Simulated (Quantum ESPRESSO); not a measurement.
**FeSb: parallel and opposed starts**

Does FeSb prefer parallel or opposed moments, or none?

Program: Quantum ESPRESSO 7.5. Level of theory: PBE; plane waves with GBRV 1.5 PBE potentials, no spin-orbit coupling. Results are calculated unless marked as measured.

The database entry behind the starting cell differs from later determinations by our own check (0.1 to 0.3 % short, probably kX units), so it need not match the best structure at ambient conditions.

### Step 1. Set-up

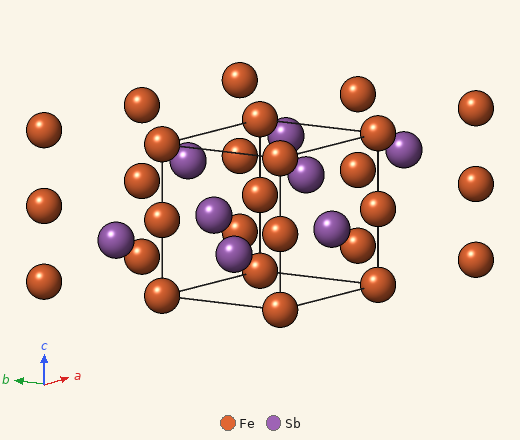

The cell as given, from a free direction (iron orange, antimony purple). 2×2×1 cells are drawn. Some periodic images of atoms are drawn too.

The cell comes from the Crystallography Open Database.

### Step 2. Start 1: ferro ++

The signs are those of the starting moments on the seeded atoms, the atoms that are given a moment.

pw.in reads:

```
&CONTROL
  calculation = 'scf'
  prefix = 'pwscf'
  outdir = './tmp'
  pseudo_dir = './pseudo'
  disk_io = 'nowf'
/
&SYSTEM
  ibrav = 0
  nat = 4
  ntyp = 2
  ecutwfc = 40
  ecutrho = 280
  nbnd = 43
  occupations = 'smearing'
  smearing = 'fd'
  degauss = 0.00999582
  nspin = 2
  starting_magnetization(1) = 0.175
  starting_magnetization(2) = 0
/
&ELECTRONS
  conv_thr = 8d-09
  electron_maxstep = 150
  mixing_beta = 0.3
/
ATOMIC_SPECIES
Fe     55.8450 fe_pbe_v1.5.uspp.F.UPF
Sb    121.7600 sb_pbe_v1.4.uspp.F.UPF
CELL_PARAMETERS angstrom
   4.0600000000    0.0000000000    0.0000000000
  -2.0300000000    3.5160631394    0.0000000000
   0.0000000000    0.0000000000    5.1300000000
ATOMIC_POSITIONS crystal
Fe      0.0000000000    0.0000000000    0.0000000000
Fe      0.0000000000    0.0000000000    0.5000000000
Sb      0.3333333333    0.6666666667    0.2500000000
Sb      0.6666666667    0.3333333333    0.7500000000
K_POINTS automatic
8 8 8 0 0 0
```

The run is started by

```bash
$ OMP_NUM_THREADS=1 mpirun -n 4 pw.x -nk 4 -in pw.in > pw.out
```

Output:

```text
Program PWSCF v.7.5 starts

     Message from routine setup:
     using ibrav=0 with symmetry is DISCOURAGED, use correct ibrav instead

     K-points division:     npool     =       4
     Subspace diagonalization in iterative solution of the eigenvalue problem:

     G-vector sticks info
     --------------------
     sticks:   dense  smooth     PW     G-vecs:    dense   smooth      PW
     Sum        1147     649    199                39093    16887    2763

     Using Slab Decomposition

     bravais-lattice index     =            0
     lattice parameter (alat)  =       7.6723  a.u.
     unit-cell volume          =     494.1931 (a.u.)^3
     number of atoms/cell      =            4
     number of atomic types    =            2
     number of electrons       =        62.00
     number of Kohn-Sham states=           43
     kinetic-energy cutoff     =      40.0000  Ry
     charge density cutoff     =     280.0000  Ry
     scf convergence threshold =      8.0E-09
     mixing beta               =       0.3000
     number of iterations used =            8  plain     mixing
     Exchange-correlation=  SLA  PW   PBX  PBC
                           (   1   4   3   4   0   0   0)

     celldm(1)=   7.672288  celldm(2)=   0.000000  celldm(3)=   0.000000
     celldm(4)=   0.000000  celldm(5)=   0.000000  celldm(6)=   0.000000

     crystal axes: (cart. coord. in units of alat)
               a(1) = (   1.000000   0.000000   0.000000 )
               a(2) = (  -0.500000   0.866025   0.000000 )
               a(3) = (   0.000000   0.000000   1.263547 )

     reciprocal axes: (cart. coord. in units 2 pi/alat)
               b(1) = (  1.000000  0.577350 -0.000000 )
               b(2) = (  0.000000  1.154701  0.000000 )
               b(3) = (  0.000000 -0.000000  0.791423 )

     PseudoPot. # 1 for Fe read from file:
     fe_pbe_v1.5.uspp.F.UPF
     Pseudo is Ultrasoft + core correction, Zval = 16.0
     Generated by new atomic code, or converted to UPF format
     Using radial grid of  861 points,  6 beta functions with:
                l(1) =   0
                l(2) =   0
                l(3) =   1
                l(4) =   1
                l(5) =   2
                l(6) =   2
     Q(r) pseudized with  8 coefficients,  rinner =    1.000   1.000   1.000
                                                       1.000   1.000

     PseudoPot. # 2 for Sb read from file:
     sb_pbe_v1.4.uspp.F.UPF
     Pseudo is Ultrasoft + core correction, Zval = 15.0
     Generated by new atomic code, or converted to UPF format
     Using radial grid of  891 points,  6 beta functions with:
                l(1) =   0
                l(2) =   0
                l(3) =   1
                l(4) =   1
                l(5) =   2
                l(6) =   2
     Q(r) pseudized with  8 coefficients,  rinner =    1.350   1.350   1.350
                                                       1.350   1.350

     atomic species   valence    mass     pseudopotential
     Fe               16.00    55.84500     Fe( 1.00)
     Sb               15.00   121.76000     Sb( 1.00)

     Starting magnetic structure
     atomic species   magnetization
     Fe              0.175
     Sb              0.000

     24 Sym. Ops., with inversion, found (12 have fractional translation)

   Cartesian axes

     site n.     atom                  positions (alat units)
         1        Fe     tau(   1) = (   0.0000000   0.0000000   0.0000000  )
         2        Fe     tau(   2) = (   0.0000000   0.0000000   0.6317734  )
         3        Sb     tau(   3) = (  -0.0000000   0.5773503   0.3158867  )
         4        Sb     tau(   4) = (   0.5000000   0.2886751   0.9476601  )

     number of k points=    50  Fermi-Dirac smearing, width (Ry)=  0.0100
                       cart. coord. in units 2pi/alat
        k(    1) = (   0.0000000   0.0000000   0.0000000), wk =   0.0019531
        k(    2) = (   0.0000000   0.0000000   0.0989279), wk =   0.0039062
        k(    3) = (   0.0000000   0.0000000   0.1978558), wk =   0.0039062
        k(    4) = (   0.0000000   0.0000000   0.2967836), wk =   0.0039062
        k(    5) = (   0.0000000   0.0000000  -0.3957115), wk =   0.0019531
        [... 45 further k-points ...]

     Dense  grid:    39093 G-vectors     FFT dimensions: (  45,  45,  54)

     Smooth grid:    16887 G-vectors     FFT dimensions: (  32,  32,  40)

     Check: negative core charge=   -0.000026
     Generating pointlists ...
     new r_m :   0.2606 (alat units)  1.9994 (a.u.) for type    1
     new r_m :   0.2715 (alat units)  2.0828 (a.u.) for type    2

     Initial potential from superposition of free atoms

     starting charge      58.0000, renormalised to      62.0000
     Starting wfcs are   44 randomized atomic wfcs

     Self-consistent Calculation

     iteration #  1     ecut=    40.00 Ry     beta= 0.30
     Davidson diagonalization with overlap
     ethr =  1.00E-02,  avg # of iterations =  5.8

     total energy              =    -868.91040454 Ry
     estimated scf accuracy    <       8.19387767 Ry

     total magnetization       =     3.55 Bohr mag/cell
     absolute magnetization    =     4.12 Bohr mag/cell

     iteration #  2     ecut=    40.00 Ry     beta= 0.30
     Davidson diagonalization with overlap
     ethr =  1.00E-02,  avg # of iterations =  2.6

     total energy              =    -869.34333264 Ry
     estimated scf accuracy    <      10.59041939 Ry

     total magnetization       =     0.82 Bohr mag/cell
     absolute magnetization    =     1.44 Bohr mag/cell

     iteration #  3     ecut=    40.00 Ry     beta= 0.30
     Davidson diagonalization with overlap
     ethr =  1.00E-02,  avg # of iterations =  1.6

     total energy              =    -870.47387580 Ry
     estimated scf accuracy    <       0.70351062 Ry

     total magnetization       =     3.68 Bohr mag/cell
     absolute magnetization    =     4.27 Bohr mag/cell

     [... further iterations left out ...]

     iteration # 12     ecut=    40.00 Ry     beta= 0.30
     Davidson diagonalization with overlap
     ethr =  1.67E-08,  avg # of iterations =  1.7

     total energy              =    -870.58869959 Ry
     estimated scf accuracy    <       0.00000095 Ry

     total magnetization       =     3.31 Bohr mag/cell
     absolute magnetization    =     3.96 Bohr mag/cell

     iteration # 13     ecut=    40.00 Ry     beta= 0.30
     Davidson diagonalization with overlap
     ethr =  1.53E-09,  avg # of iterations =  2.1

     total energy              =    -870.58870043 Ry
     estimated scf accuracy    <       0.00000014 Ry

     total magnetization       =     3.30 Bohr mag/cell
     absolute magnetization    =     3.95 Bohr mag/cell

     iteration # 14     ecut=    40.00 Ry     beta= 0.30
     Davidson diagonalization with overlap
     ethr =  2.24E-10,  avg # of iterations =  2.0

     total energy              =    -870.58870054 Ry
     estimated scf accuracy    <       0.00000004 Ry

     total magnetization       =     3.30 Bohr mag/cell
     absolute magnetization    =     3.95 Bohr mag/cell

     iteration # 15     ecut=    40.00 Ry     beta= 0.30
     Davidson diagonalization with overlap
     ethr =  6.24E-11,  avg # of iterations =  2.2

     Magnetic moment per site  (integrated on atomic sphere of radius R)
     atom   1 (R=0.261)  charge= 14.6262  magn=  1.7733
     atom   2 (R=0.261)  charge= 14.6262  magn=  1.7733
     atom   3 (R=0.271)  charge= 12.1536  magn= -0.0702
     atom   4 (R=0.271)  charge= 12.1536  magn= -0.0702

     End of self-consistent calculation

     Number of k-points >= 100: set verbosity='high' to print the bands.

     the Fermi energy is    14.3597 ev

!    total energy              =    -870.58870060 Ry
     estimated scf accuracy    <          4.1E-09 Ry
     smearing contrib. (-TS)   =      -0.02033993 Ry
     internal energy E=F+TS    =    -870.56836066 Ry

     The total energy is F=E-TS. E is the sum of the following terms:
     one-electron contribution =    -440.03214208 Ry
     hartree contribution      =     256.32451445 Ry
     xc contribution           =    -146.72069756 Ry
     ewald contribution        =    -540.14003548 Ry

     total magnetization       =     3.30 Bohr mag/cell
     absolute magnetization    =     3.95 Bohr mag/cell

     convergence has been achieved in  15 iterations

=------------------------------------------------------------------------------=
   JOB DONE.
=------------------------------------------------------------------------------=
```

Wall time 85 s (4 MPI ranks of Arm Neoverse N1, shared host); peak memory 0.54 GiB; 5.7 min of CPU time.

Spin moment in the atom's sphere by atom:

| atom | spin moment in the atom's sphere (μB) |
| --- | --- |
| Fe1 | 1.77 |
| Fe2 | 1.77 |
| Sb3 | -0.07 |
| Sb4 | -0.07 |

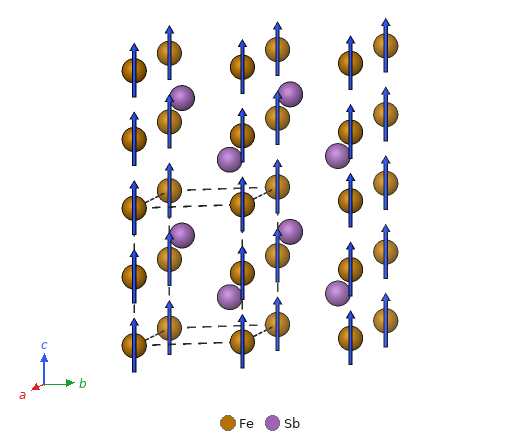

Spin moment in the atom's sphere as arrows, the longest 1.77 μB. Up and down stand for the sign. Arrows give size and sign along the axis of quantisation, drawn up and down the page. 1×2×2 cells are drawn. Some periodic images of atoms are drawn too.

Read from the output:

* smearing term TS: 0.2767 eV
* magnetization: 3.302 μB
* absolute magnetization: 3.951 μB
* final state: ferromagnetic

### Step 3. Run 2 (antiferro q=(0,1/2,1/2) +−+−)

This order needs a doubled cell of 8 atoms. The wavevector q is in fractions of the reciprocal vectors of the crystal's primitive cell, as the cells of these inputs are built from it; moments change sign between cells as cos(2π q·R).

pw.in reads:

```
&CONTROL
  calculation = 'scf'
  prefix = 'pwscf'
  outdir = './tmp'
  pseudo_dir = './pseudo'
  disk_io = 'nowf'
/
&SYSTEM
  ibrav = 0
  nat = 8
  ntyp = 3
  ecutwfc = 40
  ecutrho = 280
  nbnd = 77
  occupations = 'smearing'
  smearing = 'fd'
  degauss = 0.00999582
  nspin = 2
  starting_magnetization(1) = 0.175
  starting_magnetization(2) = -0.175
  starting_magnetization(3) = 0
/
&ELECTRONS
  conv_thr = 1.6d-08
  electron_maxstep = 150
  mixing_beta = 0.3
/
ATOMIC_SPECIES
Fe1    55.8450 fe_pbe_v1.5.uspp.F.UPF
Fe2    55.8450 fe_pbe_v1.5.uspp.F.UPF
Sb    121.7600 sb_pbe_v1.4.uspp.F.UPF
CELL_PARAMETERS angstrom
   4.0600000000    0.0000000000    0.0000000000
  -4.0600000000    7.0321262788    0.0000000000
  -2.0300000000    3.5160631394    5.1300000000
ATOMIC_POSITIONS crystal
Fe1     0.0000000000    0.0000000000    0.0000000000
Fe2     0.0000000000    0.5000000000    0.0000000000
Fe1     0.0000000000    0.7500000000    0.5000000000
Fe2     0.0000000000    0.2500000000    0.5000000000
Sb      0.3333333333    0.2083333333    0.2500000000
Sb      0.3333333333    0.7083333333    0.2500000000
Sb      0.6666666667    0.7916666666    0.7500000000
Sb      0.6666666667    0.2916666666    0.7500000000
K_POINTS automatic
8 4 8 0 0 0
```

Output:

```text
[banner, memory and clock lines left out]
Program PWSCF v.7.5 starts

     Message from routine setup:
     using ibrav=0 with symmetry is DISCOURAGED, use correct ibrav instead

     bravais-lattice index     =            0
     lattice parameter (alat)  =       7.6723  a.u.
     unit-cell volume          =     988.3862 (a.u.)^3
     number of atoms/cell      =            8
     number of atomic types    =            3
     number of electrons       =       124.00
     number of Kohn-Sham states=           77
     kinetic-energy cutoff     =      40.0000  Ry
     charge density cutoff     =     280.0000  Ry
     scf convergence threshold =      1.6E-08
     mixing beta               =       0.3000
     number of iterations used =            8  plain     mixing
     Exchange-correlation=  SLA  PW   PBX  PBC
                           (   1   4   3   4   0   0   0)

     celldm(1)=   7.672288  celldm(2)=   0.000000  celldm(3)=   0.000000
     celldm(4)=   0.000000  celldm(5)=   0.000000  celldm(6)=   0.000000

     crystal axes: (cart. coord. in units of alat)
               a(1) = (   1.000000   0.000000   0.000000 )
               a(2) = (  -1.000000   1.732051   0.000000 )
               a(3) = (  -0.500000   0.866025   1.263547 )

     reciprocal axes: (cart. coord. in units 2 pi/alat)
               b(1) = (  1.000000  0.577350  0.000000 )
               b(2) = (  0.000000  0.577350 -0.395712 )
               b(3) = (  0.000000 -0.000000  0.791423 )

     PseudoPot. # 1 for Fe read from file:
     fe_pbe_v1.5.uspp.F.UPF
     Pseudo is Ultrasoft + core correction, Zval = 16.0

     PseudoPot. # 2 for Fe read from file:
     fe_pbe_v1.5.uspp.F.UPF
     Pseudo is Ultrasoft + core correction, Zval = 16.0

     PseudoPot. # 3 for Sb read from file:
     sb_pbe_v1.4.uspp.F.UPF
     Pseudo is Ultrasoft + core correction, Zval = 15.0

     atomic species   valence    mass     pseudopotential
     Fe1              16.00    55.84500     Fe( 1.00)
     Fe2              16.00    55.84500     Fe( 1.00)
     Sb               15.00   121.76000     Sb( 1.00)

     Starting magnetic structure
     atomic species   magnetization
     Fe1             0.175
     Fe2            -0.175
     Sb              0.000

      4 Sym. Ops. (no inversion) found ( 2 have fractional translation)

   Cartesian axes

     site n.     atom                  positions (alat units)
         1        Fe1    tau(   1) = (   0.0000000   0.0000000   0.0000000  )
         2        Fe2    tau(   2) = (  -0.5000000   0.8660254   0.0000000  )
         3        Fe1    tau(   3) = (  -1.0000000   1.7320508   0.6317734  )
         4        Fe2    tau(   4) = (  -0.5000000   0.8660254   0.6317734  )
         5        Sb     tau(   5) = (  -0.0000000   0.5773503   0.3158867  )
         6        Sb     tau(   6) = (  -0.5000000   1.4433757   0.3158867  )
         7        Sb     tau(   7) = (  -0.5000000   2.0207259   0.9476601  )
         8        Sb     tau(   8) = (   0.0000000   1.1547005   0.9476601  )

     number of k points=    55  Fermi-Dirac smearing, width (Ry)=  0.0100
                       cart. coord. in units 2pi/alat
        k(    1) = (   0.0000000   0.0000000   0.0000000), wk =   0.0039062
        k(    2) = (   0.0000000   0.0000000   0.0989279), wk =   0.0078125
        k(    3) = (   0.0000000   0.0000000   0.1978558), wk =   0.0078125
        k(    4) = (   0.0000000   0.0000000   0.2967836), wk =   0.0078125
        k(    5) = (   0.0000000   0.0000000  -0.3957115), wk =   0.0039062
        [... 50 further k-points ...]

     Dense  grid:    78109 G-vectors     FFT dimensions: (  45,  96,  72)

     Smooth grid:    33747 G-vectors     FFT dimensions: (  32,  64,  50)

     Check: negative core charge=   -0.000026
     Generating pointlists ...
     new r_m :   0.2606 (alat units)  1.9994 (a.u.) for type    1
     new r_m :   0.2606 (alat units)  1.9994 (a.u.) for type    2
     new r_m :   0.2715 (alat units)  2.0828 (a.u.) for type    3

     Initial potential from superposition of free atoms

     starting charge     115.9999, renormalised to     124.0000
     Starting wfcs are   88 randomized atomic wfcs

     Self-consistent Calculation

     iteration #  1     ecut=    40.00 Ry     beta= 0.30
     Davidson diagonalization with overlap
     ethr =  1.00E-02,  avg # of iterations =  3.3

     total energy              =   -1737.93976980 Ry
     estimated scf accuracy    <      16.09670889 Ry

     total magnetization       =    -0.00 Bohr mag/cell
     absolute magnetization    =     8.13 Bohr mag/cell

     iteration #  2     ecut=    40.00 Ry     beta= 0.30
     Davidson diagonalization with overlap
     ethr =  1.00E-02,  avg # of iterations =  3.0

     total energy              =   -1738.79815178 Ry
     estimated scf accuracy    <      20.09871828 Ry

     total magnetization       =     0.00 Bohr mag/cell
     absolute magnetization    =     2.83 Bohr mag/cell

     [... further iterations left out ...]

     iteration # 16     ecut=    40.00 Ry     beta= 0.30
     Davidson diagonalization with overlap
     ethr =  3.92E-11,  avg # of iterations =  2.6

     total energy              =   -1741.16854083 Ry
     estimated scf accuracy    <       0.00000097 Ry

     total magnetization       =     0.00 Bohr mag/cell
     absolute magnetization    =     8.15 Bohr mag/cell

     iteration # 17     ecut=    40.00 Ry     beta= 0.30
     Davidson diagonalization with overlap
     ethr =  3.92E-11,  avg # of iterations =  1.7

     Magnetic moment per site  (integrated on atomic sphere of radius R)
     atom   1 (R=0.261)  charge= 14.6231  magn=  1.8522
     atom   2 (R=0.261)  charge= 14.6230  magn= -1.8522
     atom   3 (R=0.261)  charge= 14.6231  magn=  1.8522
     atom   4 (R=0.261)  charge= 14.6230  magn= -1.8522
     atom   5 (R=0.271)  charge= 12.1506  magn=  0.0136
     atom   6 (R=0.271)  charge= 12.1506  magn= -0.0136
     atom   7 (R=0.271)  charge= 12.1610  magn=  0.0000
     atom   8 (R=0.271)  charge= 12.1610  magn= -0.0000

     End of self-consistent calculation

     Number of k-points >= 100: set verbosity='high' to print the bands.

     the Fermi energy is    14.3762 ev

!    total energy              =   -1741.16854089 Ry
     estimated scf accuracy    <       0.00000001 Ry
     smearing contrib. (-TS)   =      -0.03811134 Ry
     internal energy E=F+TS    =   -1741.13042956 Ry

     The total energy is F=E-TS. E is the sum of the following terms:
     one-electron contribution =    -879.98580320 Ry
     hartree contribution      =     512.59794540 Ry
     xc contribution           =    -293.46250081 Ry
     ewald contribution        =   -1080.28007095 Ry

     total magnetization       =    -0.00 Bohr mag/cell
     absolute magnetization    =     8.15 Bohr mag/cell

     convergence has been achieved in  17 iterations
```

Run time: 10 min. Hardware: 4 MPI ranks; peak memory 1.3 GiB; 41 min of CPU time.

Spin moment in the atom's sphere by atom:

| atom | spin moment in the atom's sphere (μB) |
| --- | --- |
| Fe1 | 1.85 |
| Fe2 | -1.85 |
| Fe3 | 1.85 |
| Fe4 | -1.85 |
| Sb5 | 0.01 |
| Sb6 | -0.01 |
| Sb7 | 0.00 |
| Sb8 | 0.00 |

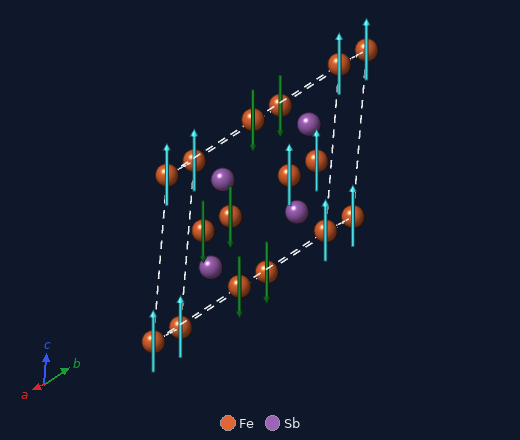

Spin moment in the atom's sphere as arrows, the longest 1.85 μB. Up and down stand for the sign. Arrows give size and sign along the axis of quantisation, drawn up and down the page. The two directions have two colours. Some periodic images of atoms are drawn too.

Read from the output:

| Quantity | Value |
| --- | --- |
| smearing term TS | 0.5185 eV |
| magnetization | 0 μB |
| absolute magnetization | 8.151 μB |
| final state | antiferromagnetic |

[end of part 1 of 2]

[Logs and program files are shortened in this print: banners, set-up blocks, solver, clock and traceback lines can be left out without a mark of their own.]

[Logs are printed without paths, hosts, clocks, repeated set-up lines and the standing remarks that a program may print on its own settings, such as how far it seeks lower states.]

[Hosts, paths, dates, database ids (printed as entryN), source tags and the programs' standing remarks are cut or masked in the printed files.]

[Where a cell is said to come from a database of computed structures, the database is the Materials Project.]
